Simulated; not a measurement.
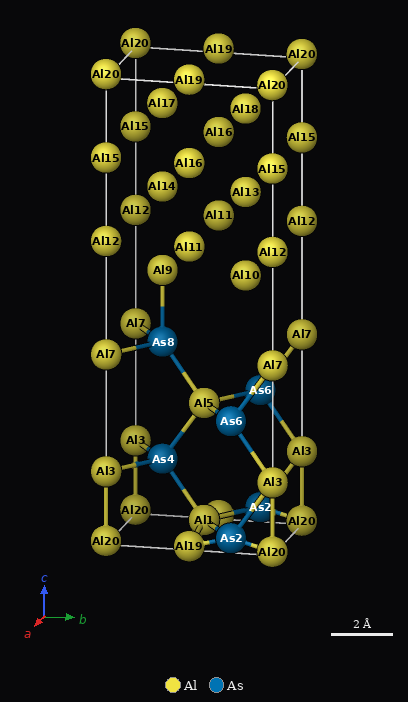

**Figure 1.** The structure as given in the input (ball-and-stick view of the cell of the calculation, seen slightly off an axis; atoms are numbered from 1 in the order of the input). An atom can appear more than once, as a periodic image.

# Geometry relaxation, with input and output: Al4As (part 1 of 3)

System: Al4As (interface cell, 20 atoms in the cell).
Method: DFT PBEsol, scalar-relativistic, plane waves, PAW, no spin polarisation.

The structure derives from an entry of the Crystallography Open Database. It belongs to a series of runs on one base structure; here: film shifted by (0, 0) in the plane. Figures and captions count atoms from 1; the log counts them from 0 in places.

Output:
```
Engine: dft, x86_64-unknown-linux-gnu
Pseudopotentials: kind: paw
Pseudopotential: Al, paw, valence charge 3, recommended cutoff 420 eV (normal), Al.paw
Pseudopotential: As, paw, valence charge 15, recommended cutoff 420 eV (normal), As.paw
Functional definition: PBEsol
  exchange = pbesol_x
  correlation = pbesol_c
Crystal: 20 atoms, lattice volume = 364.353 Å³
Basis set: ecut = 420 eV, 7151 PW (Γ), exchange–correlation on 54×80×216 points (8 copies of the dense FFT grid, shifted against one another)
Bands: 74, of which v1, the nominal top of the filled ones, is band 54 counted from 1 (53 counted from 0)
Symmetry: 1 space group operations
Space group: P1 (ITA 1), of the structure as read, at distance tolerance 7.1e-5 Å
k-points: 56 of 108 (time reversal used)
Non-local potential: Al, projectors of the file, l = 0: 2, l = 1: 2, l = 2: 1
Non-local potential: As, projectors of the file, l = 0: 2, l = 1: 2, l = 2: 3, l = 3: 1
PAW form: soft (Blöchl's): semilocal exchange-correlation on the pseudo side does not see the compensation charge
PAW frozen core: Al, regenerated for the run's functional, and the local potential with it (the file was generated under x = pbe(κ = 0.804, μ = 0.2195149727645171), c = pbe(β = 0.06672455060314922))
PAW frozen core: As, regenerated for the run's functional, and the local potential with it (the file was generated under x = pbe(κ = 0.804, μ = 0.2195149727645171), c = pbe(β = 0.06672455060314922))
PAW one-centre angular grid: Al, 110 points (default); XC on 64 Gauss nodes
PAW one-centre angular grid: As, 590 points (default); XC on 64 Gauss nodes
Initial density: superposition of atomic densities (neutral atoms: chi_scale 0, normalization atom), corrected by the library's trained network
Initial wavefunctions: pseudopotential atomic-orbital guess
Functional: x = pbesol(κ = 0.804, μ = 0.12345679012345678), c = pbesol(β = 0.046)
SCF iter   1: F=—  HF=-27609.118871 eV  |F-HF|=—  |Δ(HF+E_count)|=         —  Δρ=8.07e-3  dr2=2.03e0  ethr=1.77e-3  ⟨swp⟩=10.4  Hψ=23858  notcnv=0  defer=62
preconditioner: auto → Kerker (q_TF=auto, 2.228 Å⁻¹)  [metal: Δε(μ)=0.005 eV  Ē_g=7.477 eV  σ=0.100 eV  W_gap=0.03  n_scr=68 (ndim 8)  ℏωp=15.9 eV  f_vac=0.002  D(μ)=7.16/eV (n_scr^D=32)]
SCF iter   2: F=—  HF=-27608.991952 eV  |F-HF|=—  |Δ(HF+E_count)|=   1.27e-1  Δρ=4.63e-3  dr2=7.24e-1  ethr=1.77e-3  ⟨swp⟩=1.3  Hψ=4851  notcnv=0  defer=111
SCF iter   3: F=—  HF=-27608.931600 eV  |F-HF|=—  |Δ(HF+E_count)|=   6.04e-2  Δρ=8.97e-4  dr2=3.28e-2  ethr=6.71e-4  ⟨swp⟩=2.4  Hψ=4142  notcnv=0  defer=339
SCF iter   4: F=—  HF=-27608.929335 eV  |F-HF|=—  |Δ(HF+E_count)|=   2.26e-3  Δρ=5.75e-4  dr2=6.87e-3  ethr=3.03e-5  ⟨swp⟩=2.0  Hψ=6670  notcnv=0  defer=339
SCF iter   5: F=—  HF=-27608.928328 eV  |F-HF|=—  |Δ(HF+E_count)|=   1.01e-3  Δρ=1.81e-4  dr2=1.95e-3  ethr=6.36e-6  ⟨swp⟩=2.0  Hψ=6428  notcnv=0  defer=339
SCF iter   6: F=—  HF=-27608.928163 eV  |F-HF|=—  |Δ(HF+E_count)|=   1.65e-4  Δρ=9.24e-5  dr2=1.99e-4  ethr=1.81e-6  ⟨swp⟩=2.0  Hψ=6138  notcnv=0  defer=339
SCF iter   7: F=—  HF=-27608.928129 eV  |F-HF|=—  |Δ(HF+E_count)|=   3.42e-5  Δρ=4.83e-5  dr2=3.84e-5  ethr=1.84e-7  ⟨swp⟩=2.0  Hψ=6594  notcnv=0  defer=339
SCF iter   8: F=—  HF=-27608.928139 eV  |F-HF|=—  |Δ(HF+E_count)|=   1.03e-5  Δρ=2.16e-5  dr2=6.81e-6  ethr=3.55e-8  ⟨swp⟩=2.0  Hψ=7161  notcnv=0  defer=680
SCF iter   9: F=—  HF=-27608.928139 eV  |F-HF|=—  |Δ(HF+E_count)|=   2.85e-7  Δρ=6.76e-6  dr2=4.63e-7  ethr=6.31e-9  ⟨swp⟩=2.1  Hψ=4723  notcnv=0  defer=680
SCF iter  10: F=-27608.928139 eV  HF=-27608.928139 eV  |F-HF|=6.08e-8  |Δ(HF+E_count)|=   1.54e-8  Δρ=2.26e-6  dr2=7.59e-8  ethr=9.26e-11  ⟨swp⟩=22.2  Hψ=37499  notcnv=0
SCF 1 converged in 10 iterations: F = -27608.928139 eV  dr2 = 7.59e-8
  greatest PAW one-centre occupation: 1.000 electrons in one spin orbital (limit 2), on the As atom at site 1 (counted from 0), in its partial waves of l = 2
relax step   1: F+E_penalty+E_count = -27608.92813901 eV  Δ(F+E_penalty+E_count) = +0.000e0 eV  max|allowed force component| = 5.449e1 eV/Å  Δτ_max = 0.0000 Å  P = +31.418 GPa  Ω = 364.353 Å³  fix = [a, b, alpha, beta, gamma]  reactions: a +13.285, b +69.585 GPa; alpha -0.389, beta +0.198, gamma +0.019 GPa/rad  (10 SCF iters, dr2 threshold 1.00e-7 eV, accepted)
Crystal: 20 atoms, lattice volume = 365.156 Å³
Initial density: handed on by an earlier stage of this run
Initial wavefunctions: those handed on with the density
iter 1 solved again at ethr=1.03e-3 eV; its pass at ethr=3.10e-3 eV (dr2=1.11e0 eV) is discarded
SCF iter   1: F=—  HF=-27626.752261 eV  |F-HF|=—  |Δ(HF+E_count)|=         —  Δρ=1.29e-2  dr2=1.07e0  ethr=1.03e-3  ⟨swp⟩=2.2  Hψ=24469  notcnv=0
preconditioner: auto → Kerker (q_TF=auto, 2.227 Å⁻¹)  [metal: Δε(μ)=0.004 eV  Ē_g=7.622 eV  σ=0.100 eV  W_gap=0.02  n_scr=68 (ndim 8)  ℏωp=16.0 eV  f_vac=0.001  D(μ)=7.23/eV (n_scr^D=32)]
SCF iter   2: F=—  HF=-27626.565897 eV  |F-HF|=—  |Δ(HF+E_count)|=   1.86e-1  Δρ=7.01e-3  dr2=2.42e-1  ethr=9.93e-4  ⟨swp⟩=2.4  Hψ=8256  notcnv=0
SCF iter   3: F=—  HF=-27626.511832 eV  |F-HF|=—  |Δ(HF+E_count)|=   5.41e-2  Δρ=1.76e-3  dr2=1.85e-2  ethr=2.24e-4  ⟨swp⟩=2.1  Hψ=7691  notcnv=0  defer=14
SCF iter   4: F=—  HF=-27626.503464 eV  |F-HF|=—  |Δ(HF+E_count)|=   8.37e-3  Δρ=4.87e-4  dr2=1.48e-3  ethr=1.72e-5  ⟨swp⟩=2.0  Hψ=7029  notcnv=0  defer=14
SCF iter   5: F=—  HF=-27626.503166 eV  |F-HF|=—  |Δ(HF+E_count)|=   2.99e-4  Δρ=1.01e-4  dr2=9.83e-5  ethr=1.37e-6  ⟨swp⟩=2.0  Hψ=6285  notcnv=0  defer=14
SCF iter   6: F=—  HF=-27626.503154 eV  |F-HF|=—  |Δ(HF+E_count)|=   1.16e-5  Δρ=2.23e-5  dr2=1.70e-5  ethr=9.10e-8  ⟨swp⟩=2.1  Hψ=6715  notcnv=0  defer=14
SCF iter   7: F=—  HF=-27626.503153 eV  |F-HF|=—  |Δ(HF+E_count)|=   6.77e-7  Δρ=9.76e-6  dr2=2.15e-6  ethr=1.57e-8  ⟨swp⟩=2.0  Hψ=5408  notcnv=0  defer=15
SCF iter   8: F=-27626.503152 eV  HF=-27626.503153 eV  |F-HF|=7.52e-7  |Δ(HF+E_count)|=   6.60e-7  Δρ=5.84e-6  dr2=8.33e-7  ethr=1.85e-9  ⟨swp⟩=16.9  Hψ=39986  notcnv=0
SCF 2 converged in 8 iterations: F = -27626.503152 eV  dr2 = 8.33e-7
[... from here on the iterations of each SCF are left out, up to the last one ...]
relax step   2: F+E_penalty+E_count = -27626.50315195 eV  Δ(F+E_penalty+E_count) = -1.758e1 eV  max|allowed force component| = 2.562e1 eV/Å  Δτ_max = 0.1949 Å  P = +20.539 GPa  Ω = 365.156 Å³  energy of the carried Pulay correction = -2.672e-4 eV  fix = [a, b, alpha, beta, gamma]  reactions: a +12.225, b +39.419 GPa; alpha -0.450, beta +0.118, gamma -0.137 GPa/rad  (8 SCF iters, dr2 threshold 2.00e-6 eV, accepted)
Crystal: 20 atoms, lattice volume = 368.585 Å³
Basis set: ecut = 420 eV, 7245 PW (Γ), exchange–correlation on 54×80×216 points (8 copies of the dense FFT grid, shifted against one another)
preconditioner: auto → Kerker (q_TF=auto, 2.224 Å⁻¹)  [metal: Δε(μ)=0.004 eV  Ē_g=7.573 eV  σ=0.100 eV  W_gap=0.02  n_scr=68 (ndim 8)  ℏωp=15.9 eV  f_vac=0.001  D(μ)=7.37/eV (n_scr^D=32)]
SCF 3 converged in 8 iterations: F = -27635.360079 eV  dr2 = 4.38e-7
relax step   3: F+E_penalty+E_count = -27635.36007940 eV  Δ(F+E_penalty+E_count) = -8.857e0 eV  max|allowed force component| = 1.002e1 eV/Å  Δτ_max = 0.1990 Å  P = +13.178 GPa  Ω = 368.585 Å³  energy of the carried Pulay correction = -1.401e-3 eV  fix = [a, b, alpha, beta, gamma]  reactions: a +9.204, b +21.733 GPa; alpha -0.603, beta +0.134, gamma -0.169 GPa/rad  (8 SCF iters, dr2 threshold 2.00e-6 eV, accepted)
Crystal: 20 atoms, lattice volume = 372.603 Å³
Basis set: ecut = 420 eV, 7305 PW (Γ), exchange–correlation on 54×80×216 points (8 copies of the dense FFT grid, shifted against one another)
preconditioner: auto → Kerker (q_TF=auto, 2.219 Å⁻¹)  [metal: Δε(μ)=0.001 eV  Ē_g=7.519 eV  σ=0.100 eV  W_gap=0.01  n_scr=72 (ndim 8)  ℏωp=15.9 eV  f_vac=0.001  D(μ)=7.27/eV (n_scr^D=32)]
SCF 4 converged in 8 iterations: F = -27639.739401 eV  dr2 = 4.54e-7
relax step   4: F+E_penalty+E_count = -27639.73940089 eV  Δ(F+E_penalty+E_count) = -4.379e0 eV  max|allowed force component| = 5.399e0 eV/Å  Δτ_max = 0.1948 Å  P = +8.709 GPa  Ω = 372.603 Å³  energy of the carried Pulay correction = -2.716e-3 eV  fix = [a, b, alpha, beta, gamma]  reactions: a +6.430, b +12.264 GPa; alpha -0.582, beta +0.105, gamma -0.117 GPa/rad  (8 SCF iters, dr2 threshold 2.00e-6 eV, accepted)
Crystal: 20 atoms, lattice volume = 377.993 Å³
Basis set: ecut = 420 eV, 7433 PW (Γ), exchange–correlation on 54×80×216 points (8 copies of the dense FFT grid, shifted against one another)
preconditioner: auto → Kerker (q_TF=auto, 2.214 Å⁻¹)  [metal: Δε(μ)=0.022 eV  Ē_g=7.446 eV  σ=0.100 eV  W_gap=0.12  n_scr=70 (ndim 8)  ℏωp=15.7 eV  f_vac=0.001  D(μ)=6.63/eV (n_scr^D=32)]
SCF 5 converged in 7 iterations: F = -27642.220544 eV  dr2 = 1.74e-6
relax step   5: F+E_penalty+E_count = -27642.22054435 eV  Δ(F+E_penalty+E_count) = -2.481e0 eV  max|allowed force component| = 2.445e0 eV/Å  Δτ_max = 0.1947 Å  P = +5.389 GPa  Ω = 377.993 Å³  energy of the carried Pulay correction = -4.458e-3 eV  fix = [a, b, alpha, beta, gamma]  reactions: a +4.119, b +6.670 GPa; alpha -0.595, beta +0.053, gamma -0.093 GPa/rad  (7 SCF iters, dr2 threshold 2.00e-6 eV, accepted)
Crystal: 20 atoms, lattice volume = 383.880 Å³
Basis set: ecut = 420 eV, 7555 PW (Γ), exchange–correlation on 54×80×216 points (8 copies of the dense FFT grid, shifted against one another)
preconditioner: auto → Kerker (q_TF=auto, 2.208 Å⁻¹)  [metal: Δε(μ)=0.003 eV  Ē_g=7.353 eV  σ=0.100 eV  W_gap=0.01  n_scr=70 (ndim 8)  ℏωp=15.6 eV  f_vac=0.000  D(μ)=6.66/eV (n_scr^D=32)]
SCF 6 converged in 9 iterations: F = -27643.770760 eV  dr2 = 2.98e-7
relax step   6: F+E_penalty+E_count = -27643.77075955 eV  Δ(F+E_penalty+E_count) = -1.550e0 eV  max|allowed force component| = 2.280e0 eV/Å  Δτ_max = 0.1948 Å  P = +2.582 GPa  Ω = 383.880 Å³  energy of the carried Pulay correction = -6.332e-3 eV  fix = [a, b, alpha, beta, gamma]  reactions: a +1.764, b +3.228 GPa; alpha -0.722, beta +0.015, gamma -0.069 GPa/rad  (9 SCF iters, dr2 threshold 2.00e-6 eV, accepted)
Crystal: 20 atoms, lattice volume = 386.085 Å³
Basis set: ecut = 420 eV, 7567 PW (Γ), exchange–correlation on 54×80×216 points (8 copies of the dense FFT grid, shifted against one another)
preconditioner: auto → Kerker (q_TF=auto, 2.206 Å⁻¹)  [metal: Δε(μ)=0.013 eV  Ē_g=7.296 eV  σ=0.100 eV  W_gap=0.07  n_scr=70 (ndim 8)  ℏωp=15.6 eV  f_vac=0.000  D(μ)=6.21/eV (n_scr^D=28)]
SCF 7 converged in 9 iterations: F = -27644.620164 eV  dr2 = 3.27e-7
relax step   7: F+E_penalty+E_count = -27644.62016357 eV  Δ(F+E_penalty+E_count) = -8.494e-1 eV  max|allowed force component| = 1.551e0 eV/Å  Δτ_max = 0.1921 Å  P = +0.992 GPa  Ω = 386.085 Å³  energy of the carried Pulay correction = -7.026e-3 eV  fix = [a, b, alpha, beta, gamma]  reactions: a +0.012, b +1.599 GPa; alpha -0.971, beta +0.002, gamma -0.035 GPa/rad  (9 SCF iters, dr2 threshold 2.00e-6 eV, accepted)
Crystal: 20 atoms, lattice volume = 387.606 Å³
Basis set: ecut = 420 eV, 7587 PW (Γ), exchange–correlation on 54×80×216 points (8 copies of the dense FFT grid, shifted against one another)
preconditioner: auto → Kerker (q_TF=auto, 2.205 Å⁻¹)  [metal: Δε(μ)=0.016 eV  Ē_g=7.256 eV  σ=0.100 eV  W_gap=0.09  n_scr=70 (ndim 8)  ℏωp=15.6 eV  f_vac=0.000  D(μ)=6.40/eV (n_scr^D=28)]
SCF 8 converged in 9 iterations: F = -27645.121145 eV  dr2 = 3.70e-7
relax step   8: F+E_penalty+E_count = -27645.12114478 eV  Δ(F+E_penalty+E_count) = -5.010e-1 eV  max|allowed force component| = 9.710e-1 eV/Å  Δτ_max = 0.1950 Å  P = +0.031 GPa  Ω = 387.606 Å³  energy of the carried Pulay correction = -7.503e-3 eV  fix = [a, b, alpha, beta, gamma]  reactions: a -1.144, b +0.627 GPa; alpha -1.224, beta +0.004, gamma -0.010 GPa/rad  (9 SCF iters, dr2 threshold 2.00e-6 eV, accepted)
Crystal: 20 atoms, lattice volume = 389.779 Å³
Basis set: ecut = 420 eV, 7655 PW (Γ), exchange–correlation on 54×80×216 points (8 copies of the dense FFT grid, shifted against one another)
preconditioner: auto → Kerker (q_TF=auto, 2.203 Å⁻¹)  [metal: Δε(μ)=0.005 eV  Ē_g=7.249 eV  σ=0.100 eV  W_gap=0.03  n_scr=72 (ndim 8)  ℏωp=15.5 eV  f_vac=0.000  D(μ)=6.87/eV (n_scr^D=32)]
SCF 9 converged in 9 iterations: F = -27645.343268 eV  dr2 = 3.18e-7
  Residual-converged pass: ⟨swp⟩=1.0  Hψ=4369  notcnv=0  max |occ|·‖R‖ = 7.1e-9 eV (tolerance 1.0e-8 eV)  dr2=3.18e-7  dr2_onsite=7.72e-8  max |Δocc| = 4.8e-11
relax step   9: F+E_penalty+E_count = -27645.34326845 eV  Δ(F+E_penalty+E_count) = -2.221e-1 eV  max|allowed force component| = 4.067e-1 eV/Å  Δτ_max = 0.2000 Å  P = -0.282 GPa  Ω = 389.779 Å³  energy of the carried Pulay correction = -8.180e-3 eV  fix = [a, b, alpha, beta, gamma]  reactions: a -1.634, b +0.436 GPa; alpha -1.768, beta +0.007, gamma +0.003 GPa/rad  (9 SCF iters, dr2 threshold 2.00e-6 eV, accepted)
Crystal: 20 atoms, lattice volume = 392.335 Å³
Basis set: ecut = 420 eV, 7699 PW (Γ), exchange–correlation on 54×80×216 points (8 copies of the dense FFT grid, shifted against one another)
preconditioner: auto → Kerker (q_TF=auto, 2.200 Å⁻¹)  [metal: Δε(μ)=0.014 eV  Ē_g=7.227 eV  σ=0.100 eV  W_gap=0.08  n_scr=72 (ndim 8)  ℏωp=15.5 eV  f_vac=0.000  D(μ)=6.64/eV (n_scr^D=32)]
SCF 10 converged in 9 iterations: F = -27645.402579 eV  dr2 = 5.17e-7
relax step  10: F+E_penalty+E_count = -27645.40257886 eV  Δ(F+E_penalty+E_count) = -5.931e-2 eV  max|allowed force component| = 5.337e-2 eV/Å  Δτ_max = 0.1592 Å  P = -0.599 GPa  Ω = 392.335 Å³  energy of the carried Pulay correction = -8.972e-3 eV  fix = [a, b, alpha, beta, gamma]  reactions: a -2.101, b +0.290 GPa; alpha -2.216, beta +0.004, gamma +0.009 GPa/rad  (9 SCF iters, dr2 threshold 2.00e-6 eV, accepted)
Crystal: 20 atoms, lattice volume = 392.458 Å³
preconditioner: auto → Kerker (q_TF=auto, 2.200 Å⁻¹)  [metal: Δε(μ)=0.026 eV  Ē_g=7.220 eV  σ=0.100 eV  W_gap=0.14  n_scr=72 (ndim 8)  ℏωp=15.5 eV  f_vac=0.000  D(μ)=6.50/eV (n_scr^D=32)]
SCF 11 converged in 7 iterations: F = -27645.404403 eV  dr2 = 1.40e-7
relax step  11: F+E_penalty+E_count = -27645.40440278 eV  Δ(F+E_penalty+E_count) = -1.824e-3 eV  max|allowed force component| = 2.679e-2 eV/Å  Δτ_max = 0.0284 Å  P = -0.583 GPa  Ω = 392.458 Å³  energy of the carried Pulay correction = -9.010e-3 eV  fix = [a, b, alpha, beta, gamma]  reactions: a -2.119, b +0.326 GPa; alpha -2.330, beta +0.001, gamma +0.008 GPa/rad  (7 SCF iters, dr2 threshold 1.78e-7 eV, accepted)
Crystal: 20 atoms, lattice volume = 392.629 Å³
preconditioner: auto → Kerker (q_TF=auto, 2.200 Å⁻¹)  [metal: Δε(μ)=0.026 eV  Ē_g=7.218 eV  σ=0.100 eV  W_gap=0.15  n_scr=72 (ndim 8)  ℏωp=15.5 eV  f_vac=0.000  D(μ)=6.50/eV (n_scr^D=32)]
SCF 12 converged in 7 iterations: F = -27645.404681 eV  dr2 = 2.22e-8
relax step  12: F+E_penalty+E_count = -27645.40468128 eV  Δ(F+E_penalty+E_count) = -2.785e-4 eV  max|allowed force component| = 7.243e-3 eV/Å  Δτ_max = 0.0094 Å  P = -0.603 GPa  Ω = 392.629 Å³  energy of the carried Pulay correction = -9.063e-3 eV  fix = [a, b, alpha, beta, gamma]  reactions: a -2.125, b +0.307 GPa; alpha -2.336, beta +0.000, gamma +0.006 GPa/rad  (7 SCF iters, dr2 threshold 4.49e-8 eV, accepted)
Basis set: ecut = 420 eV, 7699 PW (Γ), exchange–correlation on 54×80×240 points (8 copies of the dense FFT grid, shifted against one another)
Initial wavefunctions: pseudopotential atomic-orbital guess (no wavefunctions were taken with the density)
iter 1 solved again at ethr=1.19e-6 eV; its pass at ethr=3.10e-3 eV (dr2=1.28e-3 eV) is discarded
SCF iter   1: F=—  HF=-27645.423077 eV  |F-HF|=—  |Δ(HF+E_count)|=         —  Δρ=1.13e-4  dr2=5.07e-6  ethr=1.19e-6  ⟨swp⟩=2.8  Hψ=27405  notcnv=0
eigensolver tolerance schedule: the retry pair's looser diagonalisation over-reported the residual by 251.59 of it (diagonalisation noise at 0.11 of the residual, at the tolerance the schedule requests for it); recorded, not acted on — ethr = c·dr2/N_el stays at c = 1.0e-1
preconditioner: auto → Kerker (q_TF=auto, 2.200 Å⁻¹)  [metal: Δε(μ)=0.026 eV  Ē_g=7.217 eV  σ=0.100 eV  W_gap=0.15  n_scr=72 (ndim 8)  ℏωp=15.5 eV  f_vac=0.000  D(μ)=6.51/eV (n_scr^D=32)]
SCF iter   2: F=—  HF=-27645.423043 eV  |F-HF|=—  |Δ(HF+E_count)|=   3.36e-5  Δρ=5.96e-5  dr2=1.52e-6  ethr=4.70e-9  ⟨swp⟩=2.1  Hψ=7182  notcnv=0
SCF iter   3: F=—  HF=-27645.423053 eV  |F-HF|=—  |Δ(HF+E_count)|=   9.88e-6  Δρ=1.02e-5  dr2=6.40e-8  ethr=1.41e-9  ⟨swp⟩=2.1  Hψ=6016  notcnv=0
SCF iter   4: F=—  HF=-27645.423053 eV  |F-HF|=—  |Δ(HF+E_count)|=   2.25e-7  Δρ=1.24e-6  dr2=5.12e-9  ethr=5.92e-11  ⟨swp⟩=2.0  Hψ=7177  notcnv=0
SCF iter   5: F=-27645.423053 eV  HF=-27645.423053 eV  |F-HF|=5.82e-10  |Δ(HF+E_count)|=  7.49e-10  Δρ=2.27e-7  dr2=8.41e-10  ethr=1.67e-12  ⟨swp⟩=10.6  Hψ=22485  notcnv=0
SCF 13 converged in 5 iterations: F = -27645.423053 eV  dr2 = 8.41e-10
  greatest PAW one-centre occupation: 0.999 electrons in one spin orbital (limit 2), on the As atom at site 7 (counted from 0), in its partial waves of l = 2
relax step  13: F+E_penalty+E_count = -27645.42305347 eV  Δ(F+E_penalty+E_count) = -1.837e-2 eV  max|allowed force component| = 6.903e-3 eV/Å  Δτ_max = 0.0000 Å  P = -0.542 GPa  Ω = 392.629 Å³  fix = [a, b, alpha, beta, gamma]  reactions: a -2.099, b +0.329 GPa; alpha -2.336, beta +0.000, gamma +0.006 GPa/rad  stress off target by 1.45e-1 GPa on what of the cell is left free  SCF on the basis re-selected at this cell (its energy is not comparable with the rows above)  (5 SCF iters)
```

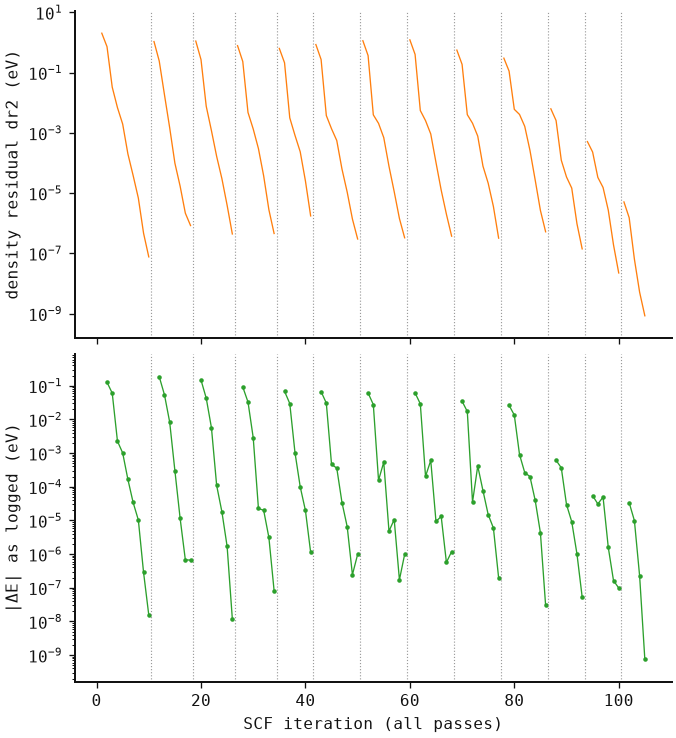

**Figure 2.** Convergence of the self-consistent field: density residual dr2 and size of the energy change against the SCF iteration. The dotted lines part the SCF passes of the relaxation: geometry steps, rejected trials and re-solves on a re-selected basis. The 13 passes take 5 to 10 iterations each, 105 in all.

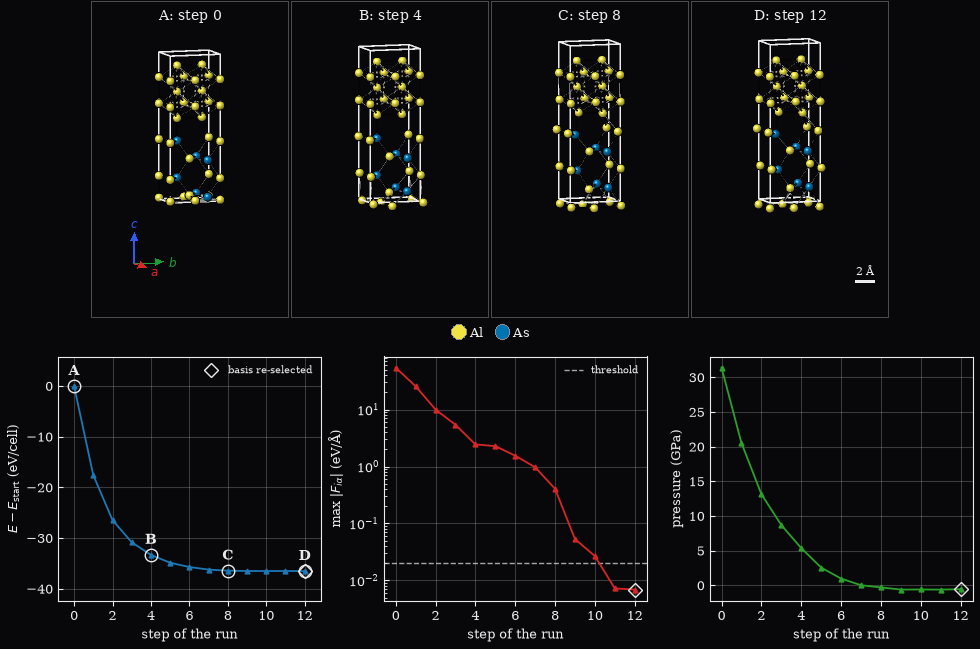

**Figure 3.** Frames of the relaxation (ball-and-stick view of the cell of the calculation, seen slightly off an axis) above the curves, on which the letters mark them (the first geometry is step 0 here and step 1 in the log).

Cost: the PBEsol cell relaxation behind this (20 atoms in its input) took 19 min of wall time on 2 threads of Intel Xeon Platinum 8375C (Ice Lake), with a peak memory of 1.5 GiB. Launch command: `dft run input.yaml --threads 2 --pin off --max-ram 5120MiB --backend cpu --events-out ev --progress --plain --runs-dir out`. The host was shared, and the program was a development build.
